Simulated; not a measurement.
# How the lattice of Hf takes up heat

Hf in the cubic space group Fm3̄m; a = 4.338 Å. The phonons behind the curve were computed with LDA by density-functional perturbation theory on 4 × 4 × 4 wavevectors (a plane-wave cutoff of 680 eV and 12 × 12 × 12 k-points).

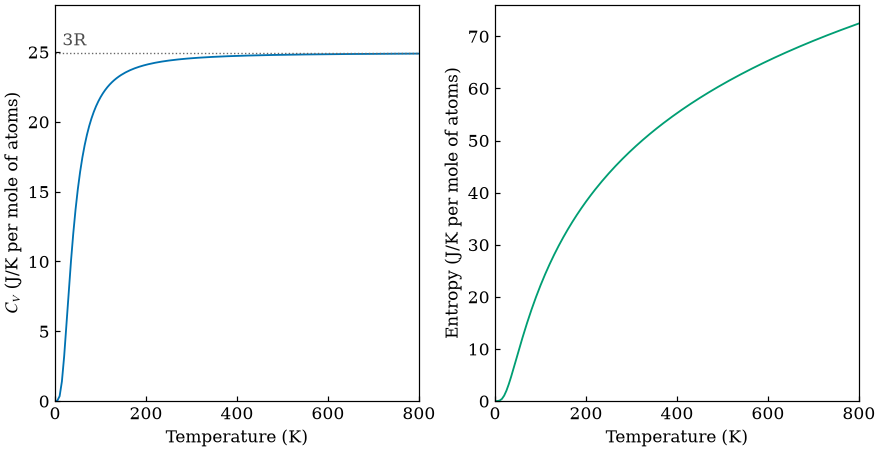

At 300 K the heat capacity is 24.6 J/K per mole of atoms, 98 % of the classical 3R = 24.9. Half of 3R is reached at 41 K and 90 % at 114 K. The highest phonon frequency is 142 cm⁻¹, which corresponds to 204 K: far below that temperature the stiffest modes are hardly excited. The vibrational entropy at 300 K is 48.2 J/K per mole of atoms. All of this is harmonic, at constant volume.

This is not the usual form of Hf, which has the space group P6₃/mmc.

Cost of the run (DFPT phonons and electron-phonon coupling, LDA, Hf, 1 atom, k-mesh 12×12×12, cutoff 680.3 eV, q-mesh 4×4×4): 2.3 min of wall time on 4 threads of Arm Neoverse V1, shared host.
